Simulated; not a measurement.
# MgNH (singlet): from Hartree-Fock to the top rungs at distance N1–Mg2 = 1.478 Å, 6-31G, part 2 of 2

Gaussian basis; 6-31G, core rule «outside noble gas», up to 6 orbitals frozen.

**9. CCSDTQ on RHF**

in.yaml

```yaml
crystal:
  periodic: [false, false, false]
  atoms:
    - {symbol: N, position_ang: [0.000000, -0.100371, 0.899255]}
    - {symbol: Mg, position_ang: [0.000000, 0.023385, -0.573555]}
    - {symbol: H, position_ang: [0.000000, 0.830891, 1.334069]}
basis:
  gaussian: {orbitals: 6-31G}
magnetization: {spin_polarized: false}
correlation: {method: ccsdtq, electrons: outside_noble_gas}
```

Launch:

```bash
dft run in.yaml --threads 1 --pin off --events-out ev --progress --plain --max-ram 2393MiB
```

Output, shortened:

```text
Functional definition: HF
  name "HF"
  cite "Fock, Z. Phys. 61, 126 (1930) doi:10.1007/BF01340294"
  parent pbe
[...]
519 factors; integrals over basis functions are off by at most 1.4e-7 eV
[...]
mean field -6921.31958477 eV, -254.3538033015 hartree, gradient 6.5e-6 eV, S^2 0.000000; 5 other end points of the search recorded, 0 dependent functions left out; unrestricted orbitals would lower it
determinant -6921.31958477 eV, -254.3538033015 hartree, with singles and doubles -6926.15403387 eV, -254.5314660287 hartree
determinant -6916.56179852 eV, -254.1789578818 hartree, with singles and doubles -6919.79008988 eV, -254.2975954010 hartree
unrestricted determinant -6923.14014576 eV, -254.4207076839 hartree, S^2 0.9469
6 core orbitals not correlated: weight in the atoms' cores, before any rotation towards them, 0.998 or more for the frozen orbitals, at most 0.001 for the correlated occupied ones
reference -6921.31958477 eV, -254.3538033015 hartree; 4, 4 occupied and 14, 14 virtual orbitals, 519 factors
second order -4.68128475 eV of doubles, -0.00000000 eV of singles
cycle   1  -4.22315993 eV  change    4.6e-1 eV  update   1.9e-1
[...]
cycle  21  -5.14303662 eV  change   9.3e-10 eV  update   5.4e-7
Total energy: -6926.46262139 eV, -254.5428064112 hartree
```

It took 4.9 s on 1 thread of Arm Neoverse V2, shared host.

From the report: correlation -5.1430 eV; T1 0.046; largest double amplitude 0.32.

**10. CCSDTQ on UHF**

Edit in.yaml of step 9 so:

```diff
@@ -8,3 +8,3 @@
   gaussian: {orbitals: 6-31G}
-magnetization: {spin_polarized: false}
+magnetization: {spin_polarized: true, initial_magnetization: 0}
 correlation: {method: ccsdtq, electrons: outside_noble_gas}
```

Launched as before.

Output, shortened:

```text
Functional definition: HF
  name "HF"
  cite "Fock, Z. Phys. 61, 126 (1930) doi:10.1007/BF01340294"
  parent pbe
[...]
519 factors; integrals over basis functions are off by at most 1.4e-7 eV
[...]
mean field -6923.14014577 eV, -254.4207076841 hartree, gradient 2.3e-6 eV, S^2 0.946856; 13 other end points of the search recorded, 0 dependent functions left out
determinant -6923.14014577 eV, -254.4207076841 hartree, with singles and doubles -6926.10741018 eV, -254.5297526400 hartree
determinant -6922.31990977 eV, -254.3905645672 hartree, with singles and doubles -6925.08751454 eV, -254.4922721665 hartree
determinant -6919.97733568 eV, -254.3044765570 hartree, with singles and doubles -6923.97033071 eV, -254.4512164179 hartree
determinant -6921.31958477 eV, -254.3538033015 hartree, with singles and doubles -6926.15617029 eV, -254.5315445407 hartree
6 core orbitals not correlated: weight in the atoms' cores, before any rotation towards them, 0.997 or more for the frozen orbitals, at most 0.002 for the correlated occupied ones
reference -6923.14014577 eV, -254.4207076841 hartree; 4, 4 occupied and 14, 14 virtual orbitals, 519 factors
second order -2.48453150 eV of doubles, -0.00000000 eV of singles
cycle   1  -2.66694367 eV  change   -1.8e-1 eV  update   7.1e-2
[...]
cycle  36  -3.32208399 eV  change    4.1e-8 eV  update   1.3e-7
Total energy: -6926.46222976 eV, -254.5427920189 hartree
```

Run time: 32 s. Hardware: 1 thread of Arm Neoverse V2, shared host.

From the report: ⟨S²⟩ of the determinant 0.947 (pure singlet: 0.00); correlation -3.3221 eV; T1 0.139; largest double amplitude 0.39. The determinant is far from a pure spin state, so its energy mixes those of several spin states (harmless only where they are near-degenerate, as at dissociation).

**11. CASSCF and MRCISD+Q, 2 electrons in 2 orbitals**

Edit in.yaml of step 10 so:

```diff
@@ -8,3 +8,2 @@
   gaussian: {orbitals: 6-31G}
-magnetization: {spin_polarized: true, initial_magnetization: 0}
-correlation: {method: ccsdtq, electrons: outside_noble_gas}
+correlation: {method: fic_mrcisd_q, electrons: outside_noble_gas, active_space: {window: {electrons: 2, orbitals: 2}}}
```

The command is unchanged.

Output, shortened:

```text
Functional definition: HF
  name "HF"
  cite "Fock, Z. Phys. 61, 126 (1930) doi:10.1007/BF01340294"
  parent pbe
[...]
301 factors; integrals over basis functions are off by at most 2.4e-4 eV
[...]
mean field -6921.31947846 eV, -254.3537993944 hartree, gradient 6.5e-6 eV, S^2 0.000000; 5 other end points of the search recorded, 0 dependent functions left out; unrestricted orbitals would lower it
reference -6921.31947846 eV, -254.3537993944 hartree; 10, 10 occupied and 14, 14 virtual orbitals, 301 factors
state -6923.30950466 eV, -254.4269315085 hartree
contracted CI cycle   1: correlation 0.00000000 eV, 0.0000000000 hartree, residual 1.41e1 eV
contracted CI cycle   2: correlation -2.67560039 eV, -0.0983265008 hartree, residual 2.52e0 eV
contracted CI cycle   3: correlation -2.82289346 eV, -0.1037394211 hartree, residual 9.78e-1 eV
contracted CI cycle   4: correlation -2.84570112 eV, -0.1045775873 hartree, residual 3.10e-1 eV
contracted CI cycle   5: correlation -2.84844468 eV, -0.1046784114 hartree, residual 1.12e-1 eV
contracted CI cycle   6: correlation -2.84878625 eV, -0.1046909636 hartree, residual 4.00e-2 eV
contracted CI cycle   7: correlation -2.84882928 eV, -0.1046925451 hartree, residual 1.42e-2 eV
contracted CI cycle   8: correlation -2.84883528 eV, -0.1046927656 hartree, residual 6.04e-3 eV
contracted CI cycle   9: correlation -2.84883636 eV, -0.1046928052 hartree, residual 2.77e-3 eV
contracted CI cycle  10: correlation -2.84883661 eV, -0.1046928143 hartree, residual 1.29e-3 eV
state -6923.30950466 eV, -254.4269315085 hartree; corrected -6926.33717947 eV, -254.5381965054 hartree
Total energy: -6926.33717947 eV, -254.5381965054 hartree
```

Wall time 0.36 s (1 thread of Arm Neoverse V2, shared host).

From the report: 4 determinants; active occupations 1.53, 0.47.

**12. CASSCF and NEVPT2, 2 electrons in 2 orbitals**

Edit in.yaml of step 11 so:

```diff
@@ -8,2 +8,2 @@
   gaussian: {orbitals: 6-31G}
-correlation: {method: fic_mrcisd_q, electrons: outside_noble_gas, active_space: {window: {electrons: 2, orbitals: 2}}}
+correlation: {method: sc_nevpt2, electrons: outside_noble_gas, active_space: {window: {electrons: 2, orbitals: 2}}}
```

Launched as before.

Output:

```text
Functional definition: HF
  name "HF"
  cite "Fock, Z. Phys. 61, 126 (1930) doi:10.1007/BF01340294"
  parent pbe
  exchange = exact_x
  correlation = 0
301 factors; integrals over basis functions are off by at most 2.4e-4 eV
mean field evaluation 1: about -6914.3682 eV, gradient 5.0e1 eV
mean field evaluation 2: about -6914.4161 eV, gradient 5.0e1 eV
mean field evaluation 4: about -6921.1124 eV, gradient 6.4e0 eV
mean field evaluation 8: about -6921.3191 eV, gradient 1.3e-1 eV
mean field evaluation 16: about -6916.5650 eV, gradient 1.5e-1 eV
mean field evaluation 32: about -6916.5650 eV, gradient 1.5e-1 eV
mean field -6921.31947846 eV, -254.3537993944 hartree, gradient 6.5e-6 eV, S^2 0.000000; 5 other end points of the search recorded, 0 dependent functions left out; unrestricted orbitals would lower it
reference -6921.31947846 eV, -254.3537993944 hartree; 10, 10 occupied and 14, 14 virtual orbitals, 301 factors
state -6923.30950466 eV, -254.4269315085 hartree
state -6923.30950466 eV, -254.4269315085 hartree; corrected -6925.92622660 eV, -254.5230942662 hartree
Total energy: -6925.92622660 eV, -254.5230942662 hartree
```

Wall time 0.27 s (1 thread of Arm Neoverse V2, shared host).

From the report: 4 determinants; active occupations 1.53, 0.47.

**13. Full CI**

Edit in.yaml of step 12 so:

```diff
@@ -8,2 +8,2 @@
   gaussian: {orbitals: 6-31G}
-correlation: {method: sc_nevpt2, electrons: outside_noble_gas, active_space: {window: {electrons: 2, orbitals: 2}}}
+correlation: {method: fci, electrons: outside_noble_gas}
```

Launched as before.

Output, shortened:

```text
Functional definition: HF
  name "HF"
  cite "Fock, Z. Phys. 61, 126 (1930) doi:10.1007/BF01340294"
  parent pbe
[...]
519 factors; integrals over basis functions are off by at most 1.4e-7 eV
[...]
mean field -6921.31958477 eV, -254.3538033015 hartree, gradient 6.5e-6 eV, S^2 0.000000; 5 other end points of the search recorded, 0 dependent functions left out; unrestricted orbitals would lower it
[...]
unrestricted determinant -6923.14014576 eV, -254.4207076839 hartree, S^2 0.9469
6 core orbitals not correlated: weight in the atoms' cores, before any rotation towards them, 0.998 or more for the frozen orbitals, at most 0.001 for the correlated occupied ones
reference -6921.31958477 eV, -254.3538033015 hartree; 4, 4 occupied and 14, 14 virtual orbitals, 519 factors
state -6926.46530036 eV, -254.5429048614 hartree
Total energy: -6926.46530036 eV, -254.5429048614 hartree
```

Run time: 19 s. Hardware: 1 thread of Arm Neoverse V2, shared host; peak memory 0.47 GiB.

From the report: 4,682,448 determinants, symmetry A'.

**14. Natural occupations**

Natural occupations of the FCI state about the gap (report; correlated orbitals 1 to 10): 1.981, 1.961, 1.938, 1.686, 0.302, 0.053, 0.030, 0.019, 0.009, 0.007. The count of effectively unpaired electrons, Σ n²(2 − n)², is 0.58; a single determinant of this spin has 0.

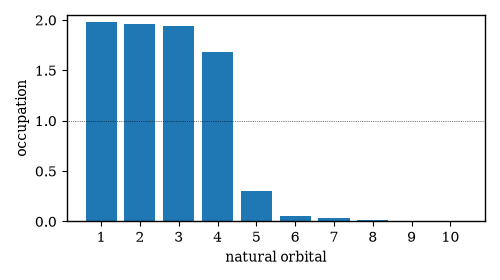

Natural occupations of the FCI state.

**15. The ladder**

The yardstick is full CI for this spin, exact in this basis with these frozen cores. Rows without a time come out of other runs: HF, MP2 and CCSD of CCSD(T), CCSDT of CCSDT(Q), CASSCF and MRCISD of the multireference runs.

Differences are taken before rounding.

```
       method  energy from the lowest RHF (meV)  from FCI (meV)    time
          RHF                               0.0         +5145.8        
          UHF                           -1820.5         +3325.3        
         RMP2                           -4681.2          +464.6        
         UMP2                           -4305.0          +840.8        
        RCCSD                           -4842.1          +303.8        
        UCCSD                           -4907.9          +237.9        
     RCCSD(T)                           -5122.7           +23.1  0.81 s
     UCCSD(T)                           -5027.6          +118.2   1.1 s
      BCCD(T)                           -5099.4           +46.4  0.39 s
       RCCSDT                           -5111.4           +34.5        
       UCCSDT                           -5119.8           +26.0        
    RCCSDT(Q)                           -5164.9           -19.1  0.75 s
    UCCSDT(Q)                           -5171.9           -26.1   3.4 s
      RCCSDTQ                           -5143.1            +2.7   4.9 s
      UCCSDTQ                           -5142.8            +3.1    32 s
  CASSCF pair                           -1990.0         +3155.8        
  NEVPT2 pair                           -4606.7          +539.1  0.27 s
  MRCISD pair                           -4838.9          +307.0        
MRCISD+Q pair                           -5017.7          +128.1  0.36 s
          FCI                           -5145.8               0    19 s
```

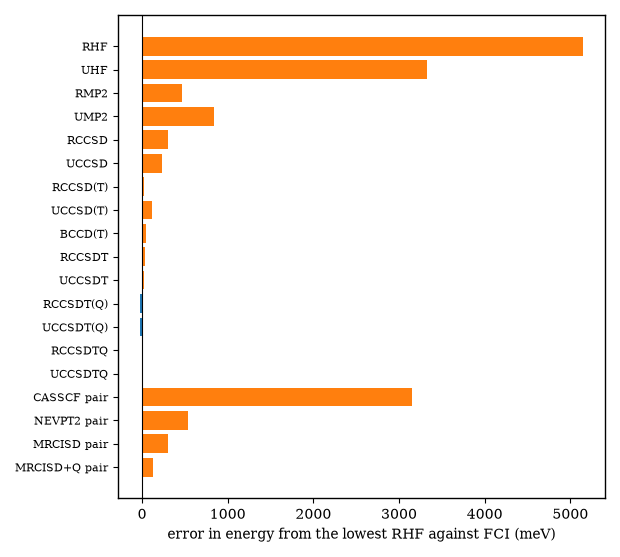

How far each level lands from FCI.

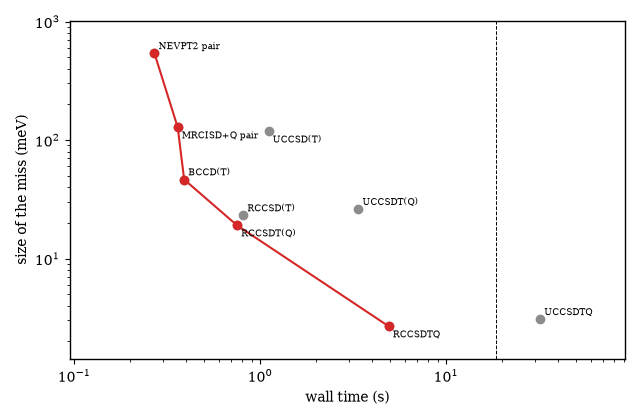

Miss against cost. Red marks the levels that no quicker level drawn beats (of those quicker than the yardstick), and the dashed line is the time of FCI. Times are from a shared host. Runs this short are mostly start-up, so their order is noise.

Not comparable, so not listed: CISD (they don't share determinant, frozen orbitals or solution with the rows shown, or repeat one).

**16. Outcome**

The summary covers parts 1 to 2.

| quantity | value |
| --- | --- |
| FCI below the RHF energy | -5.1458 eV |
| RMP2 from FCI | +464.6 meV |
| UMP2 from FCI | +840.8 meV |
| RCCSD from FCI | +303.8 meV |
| RCCSD(T) from FCI | +23.1 meV |
| UCCSD(T) from FCI | +118.2 meV |
| RCCSDT(Q) from FCI | -19.1 meV |
| UCCSDT(Q) from FCI | -26.1 meV |
| NEVPT2 pair from FCI | +539.1 meV |
| MRCISD+Q pair from FCI | +128.1 meV |
| levels within 1 kcal/mol (43 meV) | RCCSD(T), RCCSDT, UCCSDT, RCCSDT(Q), UCCSDT(Q), RCCSDTQ, UCCSDTQ |
| T1 diagnostic | 0.049 |
| effectively unpaired electrons | 0.58 |

RCCSD(T) lands +23.1 meV from the yardstick (0.4 % of the correlation energy). CCSD(T) misses by +23.1 meV on the restricted determinant and by +118.2 meV on the unrestricted one; the two need not hold the same state or core. RCCSDT(Q), UCCSDT(Q) fall below full CI: unrestricted runs freeze a spin-polarised core, another one than full CI's, and coupled cluster isn't variational. The occupations show some static correlation. Of the multireference levels listed MRCISD+Q pair comes nearest in total energy (+128.1 meV), which doesn't show that its space is the better one. These misses are within one basis, not against nature.
